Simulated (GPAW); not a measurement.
# AlAs: which peaks come from the k-mesh?

AlAs, cubic, space group F4̄3m (No. 216), a = 5.661 Å. Two runs with PBE in GPAW differ in the mesh of k-points. The plot shows ε₂, with Lorentzian lines of 0.30 eV full width. The finer run also keeps more bands (41 against 28), which lie too high to show in the plot.

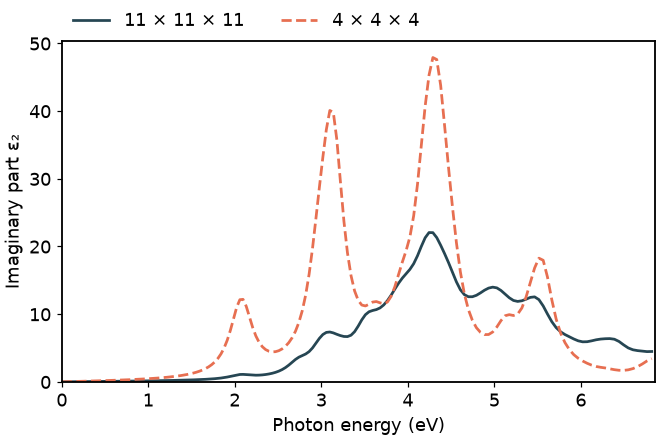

The two curves differ by up to 68 % of the tallest peak. The coarse mesh has peaks at 2.1, 3.1, 4.3 and 5.5 eV where the fine one gives less than two thirds of the height. With few points each transition shows as a line of its own, so such peaks belong largely to the sampling, not to the crystal. The finer curve still shows ripples too, so it isn't settled either.

Unless a measurement is named, the values are calculated.

Measured cost of this study's runs, whether or not they are used above (GPAW, PBE, AlAs, 2 atoms, cutoff 500 eV), all on 1 thread of Arm Neoverse V1, shared host:

| run | k-mesh | local-field cutoff | wall time |
| --- | --- | --- | --- |
| SCF | 7×7×7 | – | 4.9 s |
| states at fixed density | 11×11×11 | – | 86 s |
| dielectric function | 11×11×11 | 60 eV | 7.3 s |
| states at fixed density | 4×4×4 | – | 7.9 s |
| dielectric function | 4×4×4 | 60 eV | 2.8 s |

Each time is that of one step. Some steps read the files of earlier runs, which need not all be listed here.
